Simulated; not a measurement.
System: CdPbS2, space group R-3m (No. 166), 4 atoms in the primitive cell.

```cif
data_structure
_symmetry_space_group_name_H-M 'P 1'
_symmetry_Int_Tables_number 1
_cell_length_a 7.0288
_cell_length_b 7.0288
_cell_length_c 7.0288
_cell_angle_alpha 33.732
_cell_angle_beta 33.732
_cell_angle_gamma 33.732
_cell_volume 95.41
loop_
_atom_site_label
_atom_site_type_symbol
_atom_site_fract_x
_atom_site_fract_y
_atom_site_fract_z
_atom_site_occupancy
Pb1 Pb 0.50000 0.50000 0.50000 1
Cd1 Cd 0.00000 0.00000 0.00000 1
S1 S 0.25872 0.25872 0.25872 1
S2 S 0.74128 0.74128 0.74128 1
```

PBEsol, built-in PAW, no spin polarisation, no spin-orbit coupling, 8×8×8 k mesh, 420 eV cutoff, Fermi-Dirac smearing of 0.05 eV.

What will the band structure look like? The path is Γ–L–B1|B–Z–Γ–X|Q–F–P1–Z|L–P.

The material is gapped. The gap along this path is 0.84 eV and indirect, from the valence-band top between B and Z to the conduction-band bottom at L; the smallest direct gap is 1.01 eV, at Z. At Z the top valence band lies only 0.04 eV lower. The top valence band spans 1.6 eV and the lowest conduction band 1.4 eV. The direct gaps are 2.67 eV at Γ, 1.01 eV at Z and 2.92 eV at P1.

Spin-orbit coupling is left out, which matters for Pb. The PAW data sets were made with another functional. The cell is at −4 GPa in this functional. The cell comes from a database of computed structures, and whether it is the stable form of this composition wasn't checked. In reduced coordinates of the cell that was run, L is (0.5, 0, 0), B1 is (0.5, 0.188, −0.188), B is (0.812, 0.5, 0.188), Z is (0.5, 0.5, 0.5), X is (0.344, 0, −0.344), Q is (0.656, 0.344, 0), F is (0.5, 0.5, 0), P1 is (0.656, 0.656, 0.188) and P is (0.812, 0.344, 0.344).

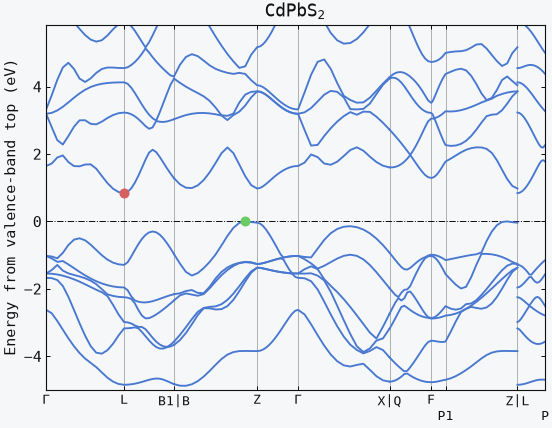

Band structure. Energies are counted from the top of the valence band.

Cost: a run of the PBEsol band structure behind this (4 atoms in its input) needed 18 s of wall time on one thread of Intel Xeon at 2.3 GHz, with a peak memory of 0.51 GiB. The command was `dft run input.yaml --threads 1 --pin off --max-ram 3584MiB --backend cpu --events-out ev --progress --plain --runs-dir out`. The host was shared with other jobs. The program was a development build.
